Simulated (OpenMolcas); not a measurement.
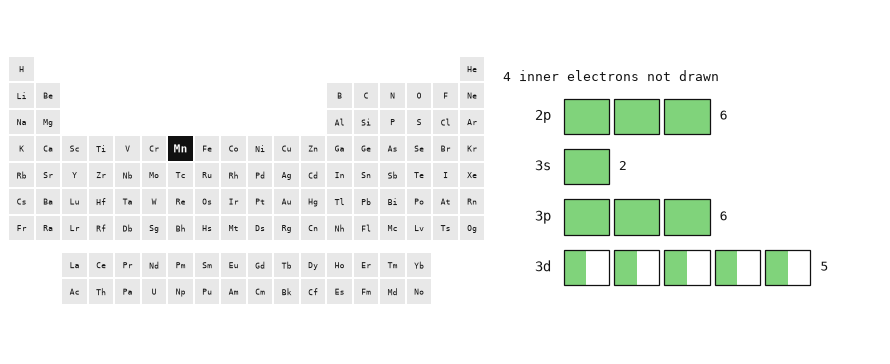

Figure 1. Left, the place of manganese in the periodic table; right, the outer shells of the leading configuration of the lowest level: a box for each of the 2l + 1 orbitals, shaded by the share of the shell that is filled, with the electron count at the right.

## Run report: Mn²⁺, multiconfigurational calculation (part 1 of 2)

- system: Mn²⁺, among 8 point charges of −1.6 e at 1.84 Å, cube (Oh), whose field is part of the energies.
- method: state-averaged CASSCF, active space 5 electrons in the shell 3d, basis ANO-RCC-VDZP, DKH2 scalar Hamiltonian, spin-orbit coupling by RASSI with atomic mean-field integrals (OpenMolcas)

**Input file**
```
&GATEWAY
Coord
1

Mn 0.0 0.0 0.0
Basis=ANO-RCC-VDZP
Group=XYZ
NoMove
AngMom=0.0 0.0 0.0
AMFI
XField
4 Angstrom 0
1.062324 1.062324 1.062324 -1.600000
1.062324 1.062324 -1.062324 -1.600000
1.062324 -1.062324 1.062324 -1.600000
1.062324 -1.062324 -1.062324 -1.600000
&SEWARD
&RASSCF
FileOrb=start.orb
Symmetry=1
Spin=6
nActEl=5 0 0
Inactive=3 6
Ras2=5 0
CIRoot=1 1 1
SDav=1
CIMx=300
Iter=120 100
PrWF=0.3
OrbListing=Nothing
MaxOrb=0
>>> COPY $Project.JobIph JOB001
&RASSCF
FileOrb=start.orb
Symmetry=1
Spin=4
nActEl=5 0 0
Inactive=3 6
Ras2=5 0
CIRoot=24 24 1
SDav=24
CIMx=300
Iter=120 100
PrWF=0.3
OrbListing=Nothing
MaxOrb=0
>>> COPY $Project.JobIph JOB002
&RASSCF
FileOrb=start.orb
Symmetry=1
Spin=2
nActEl=5 0 0
Inactive=3 6
Ras2=5 0
CIRoot=75 75 1
SDav=75
CIMx=300
Iter=120 100
PrWF=0.3
OrbListing=Nothing
MaxOrb=0
>>> COPY $Project.JobIph JOB003
&RASSI
NrOfJobIphs=3 1 24 75
1
1 2 3 4 5 6 7 8 9 10 11 12 13 14 15 16 17 18 19 20 21 22 23 24
1 2 3 4 5 6 7 8 9 10 11 12 13 14 15 16 17 18 19 20 21 22 23 24 25 26 27
28 29 30 31 32 33 34 35 36 37 38 39 40 41 42 43 44 45 46 47 48 49 50 51
52 53 54 55 56 57 58 59 60 61 62 63 64 65 66 67 68 69 70 71 72 73 74 75
IphNames
JOB001
JOB002
JOB003
EJob
SpinOrbit
DIPRint=1.0
SOCoupling=1000.0
Subsets=2
Property=9
'ANGMOM' 1 'ANGMOM' 2 'ANGMOM' 3 'MLTPL  1' 1 'MLTPL  1' 2 'MLTPL  1' 3
'AMFI' 1 'AMFI' 2 'AMFI' 3
SOProperty=3
'ANGMOM' 1 'ANGMOM' 2 'ANGMOM' 3
```

The file start.orb holds starting orbitals from an earlier step. A driver script formed the levels outside the program, from RASSI's spin-orbit matrix and the active-space energies, averaged over the components of each term or state.

Command:
```bash
OMP_NUM_THREADS=1 MOLCAS_MEM=1689 MOLCAS_PROJECT=a pymolcas a.inp > a.log  # once for each step of the input, in one work folder
```

**Output (extracts)**
```
--- SEWARD ---
Basis set label: MN.ANO-RCC...5S4P2D1F.

      Electronic valence basis set:
      ------------------
      Associated Effective Charge  25.000000 au
      Associated Actual Charge     25.000000 au
      Nuclear Model: Point charge

      Shell  nPrim  nBasis  Cartesian Spherical Contaminant
         s      21       5        X
         p      15       4        X
         d      10       2                 X
         f       6       1                 X
                  Relativistic Douglas-Kroll-Hess integrals:
                    - DKH order of Hamiltonian: 2
                    - DKH order of Properties : 0
                  Atomic mean-field integrals
--- RASSCF ---
Wave function specifications:
      -----------------------------

      Number of closed shell electrons          18
      Number of electrons in active shells       5
      Max number of holes in RAS1 space          0
      Max nr of electrons in RAS3 space          0
      Number of inactive orbitals                9
      Number of active orbitals                  5
      Number of secondary orbitals              20
      Spin quantum number                      2.5
      State symmetry                             1
Orbital specifications:
      -----------------------

      Symmetry species                           1   2
                                                ag  au
      Frozen orbitals                            0   0
      Inactive orbitals                          3   6
      Active orbitals                            5   0
      RAS1 orbitals                              0   0
      RAS2 orbitals                              5   0
      RAS3 orbitals                              0   0
      Secondary orbitals                         7  13
      Deleted orbitals                           0   0
      Number of basis functions                 15  19
      Number of CSFs                             1
      Number of root(s) required                 1
      Iter CI   SX   CI       RASSCF       Energy    max ROT     max BLB   max BLB  Level Ln srch  Step   QN
          iter iter root      energy       change     param      element    value   shift minimum  type update
 Nr of preliminary CI iterations:   1
      Total energies have been shifted. Add                -1000.00 au
        1   1    6    1  -163.96055390    0.00E+00  -5.22E-02    5  12 1  9.97E-02*  0.72   0.00    SX    NO
        2   1    5    1  -163.97810366   -1.75E-02*  1.61E-02    4  10 2  6.37E-02*  0.80   0.00    SX    NO
        3   1    5    1  -163.98047566   -2.37E-03*  7.34E-03    5  12 1  1.40E-02*  0.78   0.00    SX    NO
        4   1    5    1  -163.98091749   -4.42E-04* -3.60E-03    6  13 1 -6.39E-03*  0.78   0.00    SX    NO
        5   1    4    1  -163.98102921   -1.12E-04* -3.08E-03    4  11 1  2.82E-03*  0.78   1.86    LS   YES
        6   1    5    1  -163.98105984   -3.06E-05* -1.54E-03    6  12 2 -5.16E-03*  0.78   1.01    QN   YES
        7   1    4    1  -163.98107570   -1.59E-05*  1.55E-04    6  13 1 -3.25E-04*  0.78   0.96    QN   YES
        8   1    4    1  -163.98107610   -3.91E-07*  8.11E-05    6  12 2 -1.75E-04*  0.78   1.52    LS   YES
        9   1    4    1  -163.98107615   -5.21E-08* -2.51E-05    6  12 2 -1.06E-04*  0.78   1.00    QN   YES
       10   1    3    1  -163.98107616   -9.43E-09   2.96E-06    5   8 2  1.72E-05   0.78   1.10    QN   YES
      Convergence after 10 iterations
       11   1    3    1  -163.98107616   -2.03E-10   2.96E-06    6   9 2  3.28E-06   0.78   1.10    QN   YES
      Natural orbitals and occupation numbers for root  1
      sym 1:   1.000000   1.000000   1.000000   1.000000   1.000000
::    RASSCF root number  1 Total energy:  -1163.98107616
--- RASSCF ---
Wave function specifications:
      -----------------------------

      Number of closed shell electrons          18
      Number of electrons in active shells       5
      Max number of holes in RAS1 space          0
      Max nr of electrons in RAS3 space          0
      Number of inactive orbitals                9
      Number of active orbitals                  5
      Number of secondary orbitals              20
      Spin quantum number                      1.5
      State symmetry                             1
Orbital specifications:
      -----------------------

      Symmetry species                           1   2
                                                ag  au
      Frozen orbitals                            0   0
      Inactive orbitals                          3   6
      Active orbitals                            5   0
      RAS1 orbitals                              0   0
      RAS2 orbitals                              5   0
      RAS3 orbitals                              0   0
      Secondary orbitals                         7  13
      Deleted orbitals                           0   0
      Number of basis functions                 15  19
      Number of CSFs                            24
      Number of root(s) required                24
      Iter CI   SX   CI       RASSCF       Energy    max ROT     max BLB   max BLB  Level Ln srch  Step   QN
          iter iter root      energy       change     param      element    value   shift minimum  type update
 Nr of preliminary CI iterations:   1
      Total energies have been shifted. Add                -1000.00 au
        1   1    3    0  -163.79814059    0.00E+00  -1.27E-02    4  11 1 -2.42E-02*  0.78   0.00    SX    NO
        2   1    5    0  -163.79958748   -1.45E-03*  1.74E-03    6  10 2 -2.01E-02*  0.75   0.00    SX    NO
        3   1    5    0  -163.79975675   -1.69E-04* -1.41E-03    7  14 1 -2.68E-03*  0.76   0.00    SX    NO
        4   1    4    0  -163.79977839   -2.16E-05*  1.84E-04    6  10 2 -2.17E-03*  0.76   0.00    SX    NO
        5   1    4    0  -163.79978129   -2.90E-06*  2.53E-04    7  14 1 -3.27E-04*  0.76   1.34    QN   YES
        6   1    4    0  -163.79978176   -4.69E-07*  1.39E-05    6  13 1  2.51E-05   0.76   0.96    QN   YES
        7   1    3    0  -163.79978176   -1.78E-09   1.38E-06    6  10 2  6.84E-06   0.76   1.05    QN   YES
      Convergence after  7 iterations
        8   1    3    0  -163.79978176   -4.52E-11   1.38E-06    6  10 2  1.72E-06   0.76   1.05    QN   YES
      Natural orbitals and occupation numbers for root  1
      sym 1:   0.102549   0.999512   1.000502   0.999985   1.897452
      Natural orbitals and occupation numbers for root  2
      sym 1:   0.983259   0.260021   1.750797   0.842511   1.163412
      Natural orbitals and occupation numbers for root  3
      sym 1:   0.983257   0.842520   1.750805   0.260015   1.163404
::    RASSCF root number  1 Total energy:  -1163.85905984
::    RASSCF root number  2 Total energy:  -1163.85905984
::    RASSCF root number  3 Total energy:  -1163.85905984
::    RASSCF root number  4 Total energy:  -1163.84234008
::    RASSCF root number  5 Total energy:  -1163.84234008
::    RASSCF root number  6 Total energy:  -1163.84234008
::    RASSCF root number  7 Total energy:  -1163.83992903
::    RASSCF root number  8 Total energy:  -1163.83893800
::    RASSCF root number  9 Total energy:  -1163.83893800
::    RASSCF root number 10 Total energy:  -1163.80848017
::    RASSCF root number 11 Total energy:  -1163.80848017
::    RASSCF root number 12 Total energy:  -1163.80848017
::    RASSCF root number 13 Total energy:  -1163.80477908
::    RASSCF root number 14 Total energy:  -1163.80477908
::    RASSCF root number 15 Total energy:  -1163.79658068
::    RASSCF root number 16 Total energy:  -1163.79658068
::    RASSCF root number 17 Total energy:  -1163.79658068
::    RASSCF root number 18 Total energy:  -1163.75093614
::    RASSCF root number 19 Total energy:  -1163.73535875
::    RASSCF root number 20 Total energy:  -1163.73535875
::    RASSCF root number 21 Total energy:  -1163.73535875
::    RASSCF root number 22 Total energy:  -1163.73033481
::    RASSCF root number 23 Total energy:  -1163.73033481
::    RASSCF root number 24 Total energy:  -1163.73033481
--- RASSCF ---
Wave function specifications:
      -----------------------------

      Number of closed shell electrons          18
      Number of electrons in active shells       5
      Max number of holes in RAS1 space          0
      Max nr of electrons in RAS3 space          0
      Number of inactive orbitals                9
      Number of active orbitals                  5
      Number of secondary orbitals              20
      Spin quantum number                      0.5
      State symmetry                             1
Orbital specifications:
      -----------------------

      Symmetry species                           1   2
                                                ag  au
      Frozen orbitals                            0   0
      Inactive orbitals                          3   6
      Active orbitals                            5   0
      RAS1 orbitals                              0   0
      RAS2 orbitals                              5   0
      RAS3 orbitals                              0   0
      Secondary orbitals                         7  13
      Deleted orbitals                           0   0
      Number of basis functions                 15  19
      Number of CSFs                            75
      Number of root(s) required                75
      Iter CI   SX   CI       RASSCF       Energy    max ROT     max BLB   max BLB  Level Ln srch  Step   QN
          iter iter root      energy       change     param      element    value   shift minimum  type update
 Nr of preliminary CI iterations:   1
      Total energies have been shifted. Add                -1000.00 au
        1   1    3    0  -163.69198039    0.00E+00   7.39E-03    7  14 1 -1.40E-02*  0.75   0.00    SX    NO
        2   1    5    0  -163.69248811   -5.08E-04*  1.05E-03    5  10 2 -1.21E-02*  0.74   0.00    SX    NO
        3   1    5    0  -163.69254753   -5.94E-05* -8.42E-04    7  14 1 -1.60E-03*  0.74   0.00    SX    NO
        4   1    4    0  -163.69255497   -7.44E-06* -1.13E-04    5  10 2 -1.32E-03*  0.74   0.00    SX    NO
        5   1    4    0  -163.69255594   -9.70E-07* -1.41E-04    7  14 1 -1.97E-04*  0.74   1.24    QN   YES
        6   1    5    0  -163.69255609   -1.51E-07*  4.73E-06    6   9 2  1.08E-05   0.74   0.99    QN   YES
        7   1    5    0  -163.69255609   -2.48E-10   1.12E-05    6  12 2  4.02E-06   0.74   1.53    QN   YES
      Convergence after  7 iterations
        8   1    5    0  -163.69255609   -1.70E-10   1.12E-05    6  10 1  5.65E-06   0.74   1.53    QN   YES
      Natural orbitals and occupation numbers for root  1
      sym 1:   1.904297   0.217122   0.898690   0.217122   1.762770
      Natural orbitals and occupation numbers for root  2
      sym 1:   1.796438   0.179440   0.192220   0.936371   1.895530
      Natural orbitals and occupation numbers for root  3
      sym 1:   0.192220   0.179441   1.796438   0.936371   1.895530
::    RASSCF root number  1 Total energy:  -1163.80921353
::    RASSCF root number  2 Total energy:  -1163.80921352
::    RASSCF root number  3 Total energy:  -1163.80921352
::    RASSCF root number  4 Total energy:  -1163.79419409
::    RASSCF root number  5 Total energy:  -1163.79419409
::    RASSCF root number  6 Total energy:  -1163.79419409
::    RASSCF root number  7 Total energy:  -1163.79308824
::    RASSCF root number  8 Total energy:  -1163.78724649
::    RASSCF root number  9 Total energy:  -1163.78724647
::    RASSCF root number 10 Total energy:  -1163.78724647
::    RASSCF root number 11 Total energy:  -1163.78191918
::    RASSCF root number 12 Total energy:  -1163.78191916
::    RASSCF root number 13 Total energy:  -1163.78003063
::    RASSCF root number 14 Total energy:  -1163.76597772
::    RASSCF root number 15 Total energy:  -1163.76597769
::    RASSCF root number 16 Total energy:  -1163.76597769
::    RASSCF root number 17 Total energy:  -1163.75948536
::    RASSCF root number 18 Total energy:  -1163.75948535
::    RASSCF root number 19 Total energy:  -1163.75381451
::    RASSCF root number 20 Total energy:  -1163.75381451
::    RASSCF root number 21 Total energy:  -1163.75381449
::    RASSCF root number 22 Total energy:  -1163.74264111
::    RASSCF root number 23 Total energy:  -1163.74264111
::    RASSCF root number 24 Total energy:  -1163.74264109
::    RASSCF root number 25 Total energy:  -1163.73560887
::    RASSCF root number 26 Total energy:  -1163.73560887
::    RASSCF root number 27 Total energy:  -1163.73560887
::    RASSCF root number 28 Total energy:  -1163.73372960
::    RASSCF root number 29 Total energy:  -1163.73237066
::    RASSCF root number 30 Total energy:  -1163.73237065
```

(Continued in part 2.) Outcome of the run: converged.

Timing: the OpenMolcas run behind this took 25 s (wall time) on one thread of Arm Neoverse V1. The host was shared, so the time is rough.
